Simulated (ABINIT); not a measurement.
Run report: TbSe, phonon calculation (part 1 of 4)

System: TbSe (2 atoms in the cell).
Method: Kohn-Sham DFT of a periodic cell, LDA-Teter, DFT+U, JTH PAW LDA v2.0, spin-polarised (ABINIT 10.8.3).

The structure derives from an entry of the Crystallography Open Database.

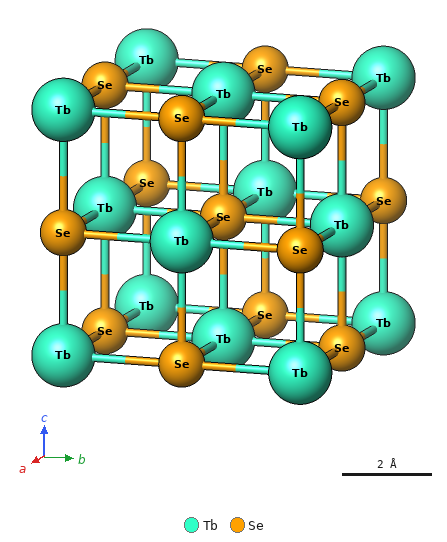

*The structure (ball-and-stick view of the cell 4 times as large as that of the calculation, set on its symmetry axes, seen slightly off an axis).*

Near neighbours in the crystal (not all of them lie inside the picture): Tb has 6 Se at 2.83 Å; Se has 6 Tb at 2.83 Å.

**Input file**
```
ndtset 2

pp_dirpath "./"
pseudos "Tb.LDA_PW-JTH.xml, Se.LDA_PW-JTH.xml"

acell 3*1.0 Angstrom
rprim
     0.0000000000     2.8312234800     2.8312234800
     2.8312234800     0.0000000000     2.8312234800
     2.8312234800     2.8312234800     0.0000000000
ntypat 2
znucl 65 34
natom 2
typat 1 2
chkprim 0
chksymtnons 0
tolsym 1.0e-6
xred
            0.0            0.0            0.0
            1/2            1/2            1/2

ecut 25.0
pawecutdg 47.0
ecutsm 0.5

ngkpt 4 4 4
nshiftk 4
shiftk
     0.5000000000     0.5000000000     0.5000000000
     0.5000000000     0.0000000000     0.0000000000
     0.0000000000     0.5000000000     0.0000000000
     0.0000000000     0.0000000000     0.5000000000

ixc 1

nband 25
occopt 3
tsmear 0.05 eV

nsppol 2
spinat
     0.0000000000     0.0000000000     6.0000000000
     0.0000000000     0.0000000000     0.0000000000

usepawu 1
lpawu 3 -1
upawu 8.0 0.0 eV
jpawu 0.7 0.0 eV
dmatpuopt 3

nstep 80

prteig 0
prtebands 0
prtwf 0
prtden 0
prtpot 0

kptopt1 1
tolvrs1 1.0e-11
prtwf1 1
tolwfr1 1.0e-14
nbdbuf1 4
nline1 6

rfphon2 1
rfatpol2 1 2
rfdir2 1 1 1
getwfk2 1
kptopt2 2
nqpt2 1
qpt2 0.0 0.0 0.0
tolvrs2 1.0e-8
```

**File mrgddb.in**
```
merged_DDB
TbSe
2
runo_DS1_DDB
runo_DS2_DDB
```

**File anaddb.abi**
```
ddb_filepath "merged_DDB"
output_file "anaddb.abo"
outdata_prefix "ana"
asr 2
chneut 0
dipdip 0
dieflag 0
enunit 0
eivec 1
nph1l 1
qph1l 0.0 0.0 0.0 1.0
```

Hardware: 1 thread of AMD EPYC (Zen 3), 192 GiB of memory available, shared host.

Run as:
```bash
abinit run.abi > log 2>&1
mrgddb < mrgddb.in > mrgddb.log 2>&1
anaddb anaddb.abi > anaddb.log 2>&1
```

**Output**
```
.Version 10.8.3 of ABINIT
 DATASET    1 : space group Fm -3 m (#225); Bravais cF (face-center cubic)
================================================================================
 Values of the parameters that define the memory need for DATASET  1.
     intxc =       0    ionmov =       0      iscf =      17    lmnmax =      32
     lnmax =       8     mgfft =      36  mpssoang =       4    mqgrid =    3001
     natom =       2  nloc_mem =       2    nspden =       2   nspinor =       1
    nsppol =       2      nsym =      48    n1xccc =       1    ntypat =       2
    occopt =       3   xclevel =       1
       mpw =        1844          nfft =       46656          nkpt =          10
 PAW method is used; the additional fine FFT grid is defined by:
   mgfftf=        48    nfftf =    110592
================================================================================
================================================================================

 DATASET    2 : space group Fm -3 m (#225); Bravais cF (face-center cubic)
================================================================================
 Values of the parameters that define the memory need for DATASET  2 (RF).
     intxc =       0      iscf =       7    lmnmax =      32     lnmax =       8
     mgfft =      36  mpssoang =       4    mqgrid =    3001     natom =       2
  nloc_mem =       2    nspden =       2   nspinor =       1    nsppol =       2
      nsym =      48    n1xccc =       1    ntypat =       2    occopt =       3
   xclevel =       1
      nfft =       46656          nkpt =         128
================================================================================
================================================================================

--------------------------------------------------------------------------------
------------- Echo of variables that govern the present computation ------------
--------------------------------------------------------------------------------
 -outvars: echo values of preprocessed input variables --------
            acell      1.8897261259E+00  1.8897261259E+00  1.8897261259E+00 Bohr
              amu      1.58925340E+02  7.89600000E+01
          chkprim           0
      chksymtnons           0
        dmatpuopt           3
             ecut      2.50000000E+01 Hartree
           ecutsm      5.00000000E-01 Hartree
           getwfk1          0
           getwfk2          1
             iscf1         17
             iscf2          7
           jdtset        1    2
            jpawu      2.57245255E-02  0.00000000E+00 Hartree
                       outvar_i_n : Printing only first  50 k-points.
           kptopt1          1
           kptopt2          2
         kptrlatt        4   -4    4     -4    4    4     -4   -4    4
          kptrlen      4.28018958E+01
            lpawu           3      -1
            natom           2
            nband1         25
            nband2         25
           nbdbuf1          4
           nbdbuf2          2
           ndtset           2
            ngfft          36      36      36
          ngfftdg          48      48      48
             nkpt1         10
             nkpt2        128
            nline1          6
            nline2          4
             nqpt1          0
             nqpt2          1
           nspden           2
           nsppol           2
            nstep          80
             nsym          48
           ntypat           2
                       prtocc : prtvol=0, do not print more k-points.
                       1.000000  1.000000  1.000000  1.000000  1.000000  1.000000
                       1.000000  1.000000  1.000000  1.000000  1.000000  1.000000
                       1.000000  0.000000  0.000000  0.000000  0.000000  0.000000
                       0.000000  0.000000  0.000000  0.000000  0.000000  0.000000
                       0.000000
                       1.000000  1.000000  1.000000  1.000000  1.000000  1.000000
                       1.000000  1.000000  1.000000  1.000000  1.000000  1.000000
                       1.000000  0.000000  0.000000  0.000000  0.000000  0.000000
                       0.000000  0.000000  0.000000  0.000000  0.000000  0.000000
                       0.000000
                       1.000000  1.000000  1.000000  1.000000  1.000000  1.000000
                       1.000000  1.000000  1.000000  1.000000  1.000000  1.000000
                       1.000000  0.000000  0.000000  0.000000  0.000000  0.000000
                       0.000000  0.000000  0.000000  0.000000  0.000000  0.000000
                       0.000000
                       1.000000  1.000000  1.000000  1.000000  1.000000  1.000000
                       1.000000  1.000000  1.000000  1.000000  1.000000  1.000000
                       1.000000  0.000000  0.000000  0.000000  0.000000  0.000000
                       0.000000  0.000000  0.000000  0.000000  0.000000  0.000000
                       0.000000
                       1.000000  1.000000  1.000000  1.000000  1.000000  1.000000
                       1.000000  1.000000  1.000000  1.000000  1.000000  1.000000
                       1.000000  0.000000  0.000000  0.000000  0.000000  0.000000
                       0.000000  0.000000  0.000000  0.000000  0.000000  0.000000
                       0.000000
                       1.000000  1.000000  1.000000  1.000000  1.000000  1.000000
                       1.000000  1.000000  1.000000  1.000000  1.000000  1.000000
                       1.000000  0.000000  0.000000  0.000000  0.000000  0.000000
                       0.000000  0.000000  0.000000  0.000000  0.000000  0.000000
                       0.000000
                       1.000000  1.000000  1.000000  1.000000  1.000000  1.000000
                       1.000000  1.000000  1.000000  1.000000  1.000000  1.000000
                       1.000000  0.000000  0.000000  0.000000  0.000000  0.000000
                       0.000000  0.000000  0.000000  0.000000  0.000000  0.000000
                       0.000000
                       1.000000  1.000000  1.000000  1.000000  1.000000  1.000000
                       1.000000  1.000000  1.000000  1.000000  1.000000  1.000000
                       1.000000  0.000000  0.000000  0.000000  0.000000  0.000000
                       0.000000  0.000000  0.000000  0.000000  0.000000  0.000000
                       0.000000
                       1.000000  1.000000  1.000000  1.000000  1.000000  1.000000
                       1.000000  1.000000  1.000000  1.000000  1.000000  1.000000
                       1.000000  0.000000  0.000000  0.000000  0.000000  0.000000
                       0.000000  0.000000  0.000000  0.000000  0.000000  0.000000
                       0.000000
                       1.000000  1.000000  1.000000  1.000000  1.000000  1.000000
                       1.000000  1.000000  1.000000  1.000000  1.000000  1.000000
                       1.000000  0.000000  0.000000  0.000000  0.000000  0.000000
                       0.000000  0.000000  0.000000  0.000000  0.000000  0.000000
                       0.000000
                       1.000000  1.000000  1.000000  1.000000  1.000000  1.000000
                       1.000000  1.000000  1.000000  1.000000  1.000000  1.000000
                       1.000000  0.000000  0.000000  0.000000  0.000000  0.000000
                       0.000000  0.000000  0.000000  0.000000  0.000000  0.000000
                       0.000000
                       1.000000  1.000000  1.000000  1.000000  1.000000  1.000000
                       1.000000  1.000000  1.000000  1.000000  1.000000  1.000000
                       1.000000  0.000000  0.000000  0.000000  0.000000  0.000000
                       0.000000  0.000000  0.000000  0.000000  0.000000  0.000000
                       0.000000
                       1.000000  1.000000  1.000000  1.000000  1.000000  1.000000
                       1.000000  1.000000  1.000000  1.000000  1.000000  1.000000
                       1.000000  0.000000  0.000000  0.000000  0.000000  0.000000
                       0.000000  0.000000  0.000000  0.000000  0.000000  0.000000
                       0.000000
                       1.000000  1.000000  1.000000  1.000000  1.000000  1.000000
                       1.000000  1.000000  1.000000  1.000000  1.000000  1.000000
                       1.000000  0.000000  0.000000  0.000000  0.000000  0.000000
                       0.000000  0.000000  0.000000  0.000000  0.000000  0.000000
                       0.000000
                       1.000000  1.000000  1.000000  1.000000  1.000000  1.000000
                       1.000000  1.000000  1.000000  1.000000  1.000000  1.000000
                       1.000000  0.000000  0.000000  0.000000  0.000000  0.000000
                       0.000000  0.000000  0.000000  0.000000  0.000000  0.000000
                       0.000000
                       1.000000  1.000000  1.000000  1.000000  1.000000  1.000000
                       1.000000  1.000000  1.000000  1.000000  1.000000  1.000000
                       1.000000  0.000000  0.000000  0.000000  0.000000  0.000000
                       0.000000  0.000000  0.000000  0.000000  0.000000  0.000000
                       0.000000
                       1.000000  1.000000  1.000000  1.000000  1.000000  1.000000
                       1.000000  1.000000  1.000000  1.000000  1.000000  1.000000
                       1.000000  0.000000  0.000000  0.000000  0.000000  0.000000
                       0.000000  0.000000  0.000000  0.000000  0.000000  0.000000
                       0.000000
                       1.000000  1.000000  1.000000  1.000000  1.000000  1.000000
                       1.000000  1.000000  1.000000  1.000000  1.000000  1.000000
                       1.000000  0.000000  0.000000  0.000000  0.000000  0.000000
                       0.000000  0.000000  0.000000  0.000000  0.000000  0.000000
                       0.000000
                       1.000000  1.000000  1.000000  1.000000  1.000000  1.000000
                       1.000000  1.000000  1.000000  1.000000  1.000000  1.000000
                       1.000000  0.000000  0.000000  0.000000  0.000000  0.000000
                       0.000000  0.000000  0.000000  0.000000  0.000000  0.000000
                       0.000000
                       1.000000  1.000000  1.000000  1.000000  1.000000  1.000000
                       1.000000  1.000000  1.000000  1.000000  1.000000  1.000000
                       1.000000  0.000000  0.000000  0.000000  0.000000  0.000000
                       0.000000  0.000000  0.000000  0.000000  0.000000  0.000000
                       0.000000
                       1.000000  1.000000  1.000000  1.000000  1.000000  1.000000
                       1.000000  1.000000  1.000000  1.000000  1.000000  1.000000
                       1.000000  0.000000  0.000000  0.000000  0.000000  0.000000
                       0.000000  0.000000  0.000000  0.000000  0.000000  0.000000
                       0.000000
                       1.000000  1.000000  1.000000  1.000000  1.000000  1.000000
                       1.000000  1.000000  1.000000  1.000000  1.000000  1.000000
                       1.000000  0.000000  0.000000  0.000000  0.000000  0.000000
                       0.000000  0.000000  0.000000  0.000000  0.000000  0.000000
                       0.000000
                       1.000000  1.000000  1.000000  1.000000  1.000000  1.000000
                       1.000000  1.000000  1.000000  1.000000  1.000000  1.000000
                       1.000000  0.000000  0.000000  0.000000  0.000000  0.000000
                       0.000000  0.000000  0.000000  0.000000  0.000000  0.000000
                       0.000000
                       1.000000  1.000000  1.000000  1.000000  1.000000  1.000000
                       1.000000  1.000000  1.000000  1.000000  1.000000  1.000000
                       1.000000  0.000000  0.000000  0.000000  0.000000  0.000000
                       0.000000  0.000000  0.000000  0.000000  0.000000  0.000000
                       0.000000
                       1.000000  1.000000  1.000000  1.000000  1.000000  1.000000
                       1.000000  1.000000  1.000000  1.000000  1.000000  1.000000
                       1.000000  0.000000  0.000000  0.000000  0.000000  0.000000
                       0.000000  0.000000  0.000000  0.000000  0.000000  0.000000
                       0.000000
                       1.000000  1.000000  1.000000  1.000000  1.000000  1.000000
                       1.000000  1.000000  1.000000  1.000000  1.000000  1.000000
                       1.000000  0.000000  0.000000  0.000000  0.000000  0.000000
                       0.000000  0.000000  0.000000  0.000000  0.000000  0.000000
                       0.000000
                       1.000000  1.000000  1.000000  1.000000  1.000000  1.000000
                       1.000000  1.000000  1.000000  1.000000  1.000000  1.000000
                       1.000000  0.000000  0.000000  0.000000  0.000000  0.000000
                       0.000000  0.000000  0.000000  0.000000  0.000000  0.000000
                       0.000000
                       1.000000  1.000000  1.000000  1.000000  1.000000  1.000000
                       1.000000  1.000000  1.000000  1.000000  1.000000  1.000000
                       1.000000  0.000000  0.000000  0.000000  0.000000  0.000000
                       0.000000  0.000000  0.000000  0.000000  0.000000  0.000000
                       0.000000
                       1.000000  1.000000  1.000000  1.000000  1.000000  1.000000
                       1.000000  1.000000  1.000000  1.000000  1.000000  1.000000
                       1.000000  0.000000  0.000000  0.000000  0.000000  0.000000
                       0.000000  0.000000  0.000000  0.000000  0.000000  0.000000
                       0.000000
                       1.000000  1.000000  1.000000  1.000000  1.000000  1.000000
                       1.000000  1.000000  1.000000  1.000000  1.000000  1.000000
                       1.000000  0.000000  0.000000  0.000000  0.000000  0.000000
                       0.000000  0.000000  0.000000  0.000000  0.000000  0.000000
                       0.000000
                       1.000000  1.000000  1.000000  1.000000  1.000000  1.000000
                       1.000000  1.000000  1.000000  1.000000  1.000000  1.000000
                       1.000000  0.000000  0.000000  0.000000  0.000000  0.000000
                       0.000000  0.000000  0.000000  0.000000  0.000000  0.000000
                       0.000000
                       1.000000  1.000000  1.000000  1.000000  1.000000  1.000000
                       1.000000  1.000000  1.000000  1.000000  1.000000  1.000000
                       1.000000  0.000000  0.000000  0.000000  0.000000  0.000000
                       0.000000  0.000000  0.000000  0.000000  0.000000  0.000000
                       0.000000
                       1.000000  1.000000  1.000000  1.000000  1.000000  1.000000
                       1.000000  1.000000  1.000000  1.000000  1.000000  1.000000
                       1.000000  0.000000  0.000000  0.000000  0.000000  0.000000
                       0.000000  0.000000  0.000000  0.000000  0.000000  0.000000
                       0.000000
                       1.000000  1.000000  1.000000  1.000000  1.000000  1.000000
                       1.000000  1.000000  1.000000  1.000000  1.000000  1.000000
                       1.000000  0.000000  0.000000  0.000000  0.000000  0.000000
                       0.000000  0.000000  0.000000  0.000000  0.000000  0.000000
                       0.000000
                       1.000000  1.000000  1.000000  1.000000  1.000000  1.000000
                       1.000000  1.000000  1.000000  1.000000  1.000000  1.000000
                       1.000000  0.000000  0.000000  0.000000  0.000000  0.000000
                       0.000000  0.000000  0.000000  0.000000  0.000000  0.000000
                       0.000000
                       1.000000  1.000000  1.000000  1.000000  1.000000  1.000000
                       1.000000  1.000000  1.000000  1.000000  1.000000  1.000000
                       1.000000  0.000000  0.000000  0.000000  0.000000  0.000000
                       0.000000  0.000000  0.000000  0.000000  0.000000  0.000000
                       0.000000
                       1.000000  1.000000  1.000000  1.000000  1.000000  1.000000
                       1.000000  1.000000  1.000000  1.000000  1.000000  1.000000
                       1.000000  0.000000  0.000000  0.000000  0.000000  0.000000
                       0.000000  0.000000  0.000000  0.000000  0.000000  0.000000
                       0.000000
                       1.000000  1.000000  1.000000  1.000000  1.000000  1.000000
                       1.000000  1.000000  1.000000  1.000000  1.000000  1.000000
                       1.000000  0.000000  0.000000  0.000000  0.000000  0.000000
                       0.000000  0.000000  0.000000  0.000000  0.000000  0.000000
                       0.000000
                       1.000000  1.000000  1.000000  1.000000  1.000000  1.000000
                       1.000000  1.000000  1.000000  1.000000  1.000000  1.000000
                       1.000000  0.000000  0.000000  0.000000  0.000000  0.000000
                       0.000000  0.000000  0.000000  0.000000  0.000000  0.000000
                       0.000000
                       1.000000  1.000000  1.000000  1.000000  1.000000  1.000000
                       1.000000  1.000000  1.000000  1.000000  1.000000  1.000000
                       1.000000  0.000000  0.000000  0.000000  0.000000  0.000000
                       0.000000  0.000000  0.000000  0.000000  0.000000  0.000000
                       0.000000
                       1.000000  1.000000  1.000000  1.000000  1.000000  1.000000
                       1.000000  1.000000  1.000000  1.000000  1.000000  1.000000
                       1.000000  0.000000  0.000000  0.000000  0.000000  0.000000
                       0.000000  0.000000  0.000000  0.000000  0.000000  0.000000
                       0.000000
                       1.000000  1.000000  1.000000  1.000000  1.000000  1.000000
                       1.000000  1.000000  1.000000  1.000000  1.000000  1.000000
```

Timing: the LDA-Teter+U phonon run behind this took 16 min of wall time on one thread of AMD EPYC 7R43 (Zen 3). The machine was shared with other jobs, which can slow a run.
